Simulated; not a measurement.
Single-point calculation of BaRh$_{2}$As$_{2}$

- system: BaRh$_{2}$As$_{2}$ (I4/mmm, 5 atoms in the cell)
- method: DFT, PBE, plane waves, PAW, no spin polarisation

The structure derives from a Materials Project entry. Figures and captions count atoms from 1; the log counts them from 0 in places.

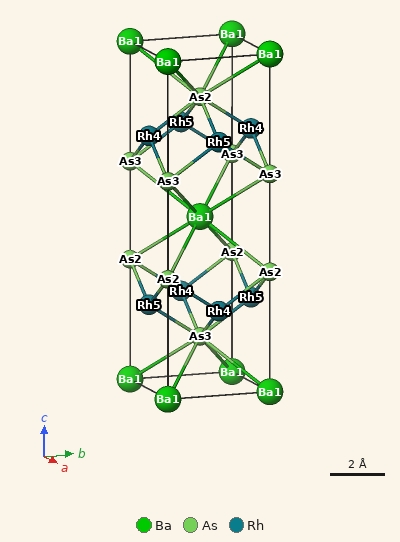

Fig. 1: The structure as given in the input (ball-and-stick view of the cell 2 times as large as that of the calculation, set on its symmetry axes, seen slightly off an axis; atoms are numbered from 1 in the order of the input).

## Summary

```csv
quantity,value
outcome,converged
space group (tolerance 0.01 Å),I4/mmm (139)
electrons treated,74
free energy,−28464.9663 eV
Fermi energy,13.661 eV
gap on the k-point mesh,none (metallic)
pressure,0.00 GPa
largest force (length of the vector),under 0.001 eV/Å
hardware,"1 thread of Intel Xeon (Granite Rapids), 96 GiB of memory available, shared host"
wall time,71 s
peak memory,0.86 GiB
```

## Notes

These settings are looser than, or depart from, a standard set-up, so the numbers are not reference values for this system. Results for this metal are sensitive to the k-point mesh. Warnings of the run: the cutoff is below the recommended one.

## The input
```yaml
crystal:
  lattice:
    - [-2.0484592616, 2.0484592616, 6.4870537326]
    - [2.0484592616, -2.0484592616, 6.4870537326]
    - [2.0484592616, 2.0484592616, -6.4870537326]
  atoms:
    - { symbol: Ba, position: [0.0, 0.0, 0.0] }
    - { symbol: As, position: [0.3550366643, 0.3550366643, 0.0] }
    - { symbol: As, position: [0.6449633357, 0.6449633357, 0.0] }
    - { symbol: Rh, position: [0.75, 0.25, 0.5] }
    - { symbol: Rh, position: [0.25, 0.75, 0.5] }
basis:
  ecutwfc: 240.0
kpoints:
  mp_grid: { grid: [12, 12, 12] }
  band_path:
    path:
      - [[0.0, 0.0, 0.0], [0.0, 0.0, 0.5], [0.25, 0.25, 0.25], [0.0, 0.5, 0.0], [0.0, 0.0, 0.0], [0.5, 0.5, -0.5], [0.2749287, 0.7250713, -0.2749287]]
      - [[-0.2749287, 0.2749287, 0.2749287], [0.0, 0.0, 0.0]]
      - [[0.0, 0.0, 0.5], [-0.04985741, 0.04985741, 0.5]]
      - [[0.5, 0.5, -0.04985741], [0.5, 0.5, -0.5]]
    npoints: 14
hamiltonian:
  xc: pbe
scf:
  occupations: { method: gaussian, width: 0.1 }
  n_extra_bands: 12
output:
  forces: true
  stress: true
  eigenvalues: true
  populations: true
  dos: { projected: true, de: 0.02, nscf_kmesh: { grid: [18, 18, 18] } }
  bader: true
  write_density: true
  write_potential: true
  elf: true
  volumetric_format: npy
```

Command:
```bash
dft run input.yaml --threads 1 --pin off --max-ram 2560MiB --backend cpu --events-out ev --progress --plain --runs-dir out
```

## Log
```
Warning: basis.ecutwfc = 240 eV is below the records' recommended 420 eV, and the density's cutoff is lower with it unless basis.ecutrho_ratio is high enough to keep the records' density cutoff: compare with a run at a higher cutoff
basis.fft_grid_basis auto: the FFT boxes are laid along the combinations [[1, -1, 0], [0, 1, 0], [1, 0, 1]] of the cell's own vectors, 5.794, 7.105 and 4.097 Å long. The dense box has 30×36×24 points. Along the cell's own vectors, as sized, it would have 36×36×36, 1.80 times as many. Of the 16 symmetry operations that the crystal satisfies within crystal.symmetry.tolerance (time reversal apart; of a slab, those that keep its plane) the dense box along the cell's own vectors carries 16, and the one as laid loses 14 of those. basis.fft_grid_basis: typed keeps the cell's own vectors: state it where this run's energies or levels are differenced outside the engine with another run's, or held beside a run that keeps those vectors. Those combinations have planes normal to reciprocal vector 3, as the cell's own vectors have. Each planar average written beside output.write_density, output.write_potential has a row for each plane of the box: 24. The volumetric files lie along those combinations, not along the cell's own vectors: a cube or XSF file states them, and fields.json those of NumPy files.
scf.n_extra_bands = 12 over 37 filled bands (N_el = 74.0): the run solves 49 bands
Engine: dft, x86_64-unknown-linux-gnu
Pseudopotentials: kind: paw
Pseudopotential: Ba, paw, valence charge 10, recommended cutoff 420 eV (normal), Ba.paw
Pseudopotential: As, paw, valence charge 15, recommended cutoff 420 eV (normal), As.paw
Pseudopotential: Rh, paw, valence charge 17, recommended cutoff 420 eV (normal), Rh.paw
Functional definition: PBE
  parameter kappa = 0.804
  parameter beta = 0.06672455060314922
  exchange = pbe_x(kappa = kappa, mu = beta*pi^2/3)
  correlation = pbe_c(beta = beta)
Crystal: 5 atoms, lattice volume = 108.884 Å³
Basis set: ecut = 240 eV, 925 PW (Γ), FFT grids on a1−a2, a2, a1+a3, exchange–correlation on 60×72×48 points (8 copies of the dense FFT grid, shifted against one another)
Bands: 49, of which v1, the nominal top of the filled ones, is band 37 counted from 1 (36 counted from 0)
Symmetry: 16 space group operations
Space group: I4/mmm (ITA 139), of the structure as read, at distance tolerance 4.8e-5 Å
k-points: 163 of 1728
Non-local potential: Ba, projectors of the file, l = 0: 3, l = 1: 2, l = 2: 2, l = 3: 2
Non-local potential: As, projectors of the file, l = 0: 2, l = 1: 2, l = 2: 3, l = 3: 1
Non-local potential: Rh, projectors of the file, l = 0: 3, l = 1: 2, l = 2: 2, l = 3: 1
PAW form: soft (Blöchl's): semilocal exchange-correlation on the pseudo side does not see the compensation charge
PAW one-centre angular grid: Ba, 194 points (default); XC on 64 Gauss nodes
PAW one-centre angular grid: As, 590 points (default); XC on 64 Gauss nodes
PAW one-centre angular grid: Rh, 590 points (default); XC on 64 Gauss nodes
Initial density: superposition of atomic densities (neutral atoms: chi_scale 0, normalization atom), corrected by the library's trained network
Initial wavefunctions: pseudopotential atomic-orbital guess
Functional: x = pbe(κ = 0.804, μ = 0.2195149727645171), c = pbe(β = 0.06672455060314922)
SCF iter   1: F=—  HF=-28465.432524 eV  |F-HF|=—  |Δ(HF+E_count)|=         —  Δρ=3.67e-2  dr2=8.54e-1  ethr=1.77e-3  ⟨swp⟩=7.4  Hψ=32454  notcnv=0  defer=293
preconditioner: auto → Kerker (q_TF=auto, 2.558 Å⁻¹)  [metal: Δε(μ)=0.006 eV  Ē_g=9.734 eV  σ=0.100 eV  W_gap=0.03  n_scr=32 (ndim 8)  ℏωp=21.4 eV  f_vac=0.000  D(μ)=3.13/eV (n_scr^D=24)]
SCF iter   2: F=—  HF=-28465.008100 eV  |F-HF|=—  |Δ(HF+E_count)|=   4.24e-1  Δρ=1.63e-2  dr2=1.50e-1  ethr=1.15e-3  ⟨swp⟩=2.0  Hψ=15306  notcnv=0  defer=653
SCF iter   3: F=—  HF=-28464.968216 eV  |F-HF|=—  |Δ(HF+E_count)|=   3.99e-2  Δρ=3.97e-3  dr2=1.00e-2  ethr=2.02e-4  ⟨swp⟩=2.0  Hψ=14001  notcnv=0  defer=656
SCF iter   4: F=—  HF=-28464.966875 eV  |F-HF|=—  |Δ(HF+E_count)|=   1.34e-3  Δρ=1.28e-3  dr2=1.89e-3  ethr=1.35e-5  ⟨swp⟩=2.0  Hψ=8896  notcnv=0  defer=656
SCF iter   5: F=—  HF=-28464.966284 eV  |F-HF|=—  |Δ(HF+E_count)|=   5.91e-4  Δρ=2.31e-4  dr2=7.24e-5  ethr=2.55e-6  ⟨swp⟩=2.0  Hψ=9578  notcnv=0  defer=656
SCF iter   6: F=—  HF=-28464.966264 eV  |F-HF|=—  |Δ(HF+E_count)|=   2.05e-5  Δρ=5.22e-5  dr2=5.57e-6  ethr=9.78e-8  ⟨swp⟩=2.0  Hψ=9410  notcnv=0  defer=659
SCF iter   7: F=—  HF=-28464.966263 eV  |F-HF|=—  |Δ(HF+E_count)|=   2.86e-7  Δρ=1.90e-5  dr2=6.58e-7  ethr=7.52e-9  ⟨swp⟩=2.0  Hψ=9853  notcnv=0  defer=660
SCF iter   8: F=-28464.966263 eV  HF=-28464.966263 eV  |F-HF|=2.54e-8  |Δ(HF+E_count)|=   5.86e-8  Δρ=5.60e-6  dr2=3.97e-8  ethr=1.35e-10  ⟨swp⟩=13.3  Hψ=49877  notcnv=0
SCF 1 converged in 8 iterations: F = -28464.966263 eV  dr2 = 3.97e-8
  greatest PAW one-centre occupation: 1.014 electrons in one spin orbital (limit 2), on the Rh atom at site 4 (counted from 0), in its partial waves of l = 1
NSCF: frozen V_eff on 130 k-points
NSCF: frozen V_eff on 480 k-points
SCF converged after 8 iterations
Free energy (F): -28464.966263 eV
Harris-Foulkes:  -28464.966263 eV  (|F-HF|=2.54e-8)
Internal energy: -28464.950277 eV  (E = F + TS)
E sigma→0 (E₀):  -28464.958270 eV
Entropy (-TS):   -0.015986 eV (-3.197 meV/atom)
Fermi energy:    13.661497 eV
--- Per-component energies (eV) ---
  E_band       = -889.783039
  E_kinetic    = 1548.254789
  E_local      = -10280.478443  (includes V_loc(G=0)·N_el)
  E_nonlocal   = -567.834430
  E_hartree    = 4722.169963
  E_xc         = -776.400327
  E_vxc        = -859.393825  (∫ρ·V_xc dr)
  E_paw        = -16093.589536  (= ΣΔE_a)
  E_vpaw       = -174.669134  (= ΣTr[D̂ρ^β])
  E_aug_tail   = 0.007073  (compensation charges beyond the density's cutoff)
  E_ewald      = -7017.079367
  E_smearing   = -0.015986  (= −TS)
  E_closure    = 0.000000  (closes the sum)
  Σ components = -28464.966263   (vs F -28464.966263, Δ=0.00e0)
--- Forces (eV/Å), atoms counted from 1 ---
  atom   1  Ba    -0.00000000    -0.00000000     0.00000000
  atom   2  As     0.00000000    -0.00000000     0.00015738
  atom   3  As     0.00000000     0.00000000    -0.00015738
  atom   4  Rh    -0.00000000    -0.00000000     0.00000000
  atom   5  Rh     0.00000000     0.00000000     0.00000000
  max |Σ_I F_I| component: 4.34e-19 eV/Å
--- Stress (GPa, compression-positive) ---
       -0.000455       0.000000       0.000000
        0.000000      -0.000455       0.000000
       -0.000000       0.000000      -0.004846
  P = ⅓ Tr σ = -0.0019 GPa (-0.019 kbar)
--- Band table (eV; the first three rows and the last of 163) ---
  k-point 0: bands = ["-65.8778", "-65.8455", "-33.6683", "-33.6683", "-33.5319", "-33.5319", "-33.4539", "-33.4162", "-23.6985", "-23.6912", "-23.6885", "-23.6885", "-23.6823", "-23.6809", "-23.6615", "-23.6615", "-23.6550", "-23.6374", "-14.6025", "-0.0793", "0.3389", "0.3389", "1.1441", "2.4848", "7.7292", "8.6801", "8.6801", "8.7106", "9.0156", "10.2982", "10.2982", "11.5250", "11.5698", "12.2351", "12.7531", "12.7531", "13.4474", "13.9248", "15.5005", "15.7406", "15.7596", "15.7596", "17.3531", "18.2850", "18.4472", "18.7339", "18.7339", "18.8200", "21.1914"]
  k-point 1: bands = ["-65.8737", "-65.8473", "-33.6759", "-33.6610", "-33.5233", "-33.5168", "-33.4470", "-33.4181", "-23.6906", "-23.6904", "-23.6869", "-23.6865", "-23.6814", "-23.6751", "-23.6616", "-23.6550", "-23.6447", "-23.6315", "-14.5950", "-0.0471", "0.2162", "0.3029", "1.3130", "2.4585", "7.8771", "8.5331", "8.7455", "8.7515", "9.1653", "10.1141", "10.3314", "11.4735", "11.6021", "12.1728", "12.4324", "12.6088", "13.5955", "13.9257", "14.9171", "15.7741", "15.9240", "16.1250", "17.5056", "17.9581", "18.5111", "18.6044", "18.8302", "19.9012", "20.6509"]
  k-point 2: bands = ["-65.8719", "-65.8427", "-33.6570", "-33.5769", "-33.5657", "-33.5103", "-33.4445", "-33.4091", "-23.6790", "-23.6731", "-23.6687", "-23.6676", "-23.6631", "-23.6501", "-23.6436", "-23.6373", "-23.6343", "-23.6332", "-14.5755", "0.0154", "0.0389", "0.2066", "1.6404", "2.4123", "8.0657", "8.4405", "8.9595", "9.0123", "9.4526", "9.6056", "10.3305", "11.3889", "11.5758", "11.8730", "11.9589", "12.2458", "13.7695", "13.9000", "14.3169", "15.6487", "16.3912", "16.4235", "17.5047", "17.7787", "18.4465", "18.7579", "19.7297", "19.7353", "20.4864"]
  k-point 162: bands = ["-65.8719", "-65.8455", "-33.6678", "-33.6678", "-33.4986", "-33.4986", "-33.4531", "-33.4178", "-23.7005", "-23.6884", "-23.6792", "-23.6705", "-23.6700", "-23.6567", "-23.6562", "-23.6562", "-23.6357", "-23.6357", "-14.5990", "-0.2879", "0.3431", "0.3431", "1.8825", "1.9576", "7.8285", "8.5513", "8.6004", "8.6004", "9.0493", "10.3518", "10.3518", "11.2501", "12.3660", "12.5843", "12.9051", "13.1036", "13.1036", "13.3992", "14.5279", "15.6378", "15.6378", "16.9285", "17.9175", "18.1091", "18.2080", "18.6964", "18.8681", "18.8681", "19.5714"]
--- Löwdin populations: 5 sites ---
  site symbol       q [e]
     0     Ba      8.3569
     1     As     15.5280
     2     As     15.5280
     3     Rh     16.9357
     4     Rh     16.9357
  spilling = 0.009671 (of n_electrons = 74.000000)
--- Bader charges: 5 sites ---
  site symbol  charge [e]  shift [e]
     0     Ba      1.2321     0.0000
     1     As     -0.5123     0.0015
     2     As     -0.5123     0.0015
     3     Rh     -0.1038     0.0015
     4     Rh     -0.1037     0.0015
  estimated error of the sums over rays = 5.8e-4 e
```

## File bader_charges.tsv
```
# site	symbol	x_ang	y_ang	z_ang	partial_charge_e	electrons	volume_ang3	relative_density_drop	shared_charge_e	partial_wave_shift_e
# quadrature_error_electrons = 5.8e-4
0	Ba	0.0000	0.0000	0.0000	1.23212	54.76788	27.18	-	1.23212	0.00000
1	As	0.0000	0.0000	4.6063	-0.51232	33.51232	22.77	-	-0.51232	0.00148
2	As	0.0000	0.0000	8.3678	-0.51232	33.51232	22.77	-	-0.51232	0.00148
3	Rh	0.0000	2.0485	3.2435	-0.10375	45.10375	18.09	-	-0.10375	0.00148
4	Rh	2.0485	0.0000	3.2435	-0.10373	45.10373	18.09	-	-0.10373	0.00148
```
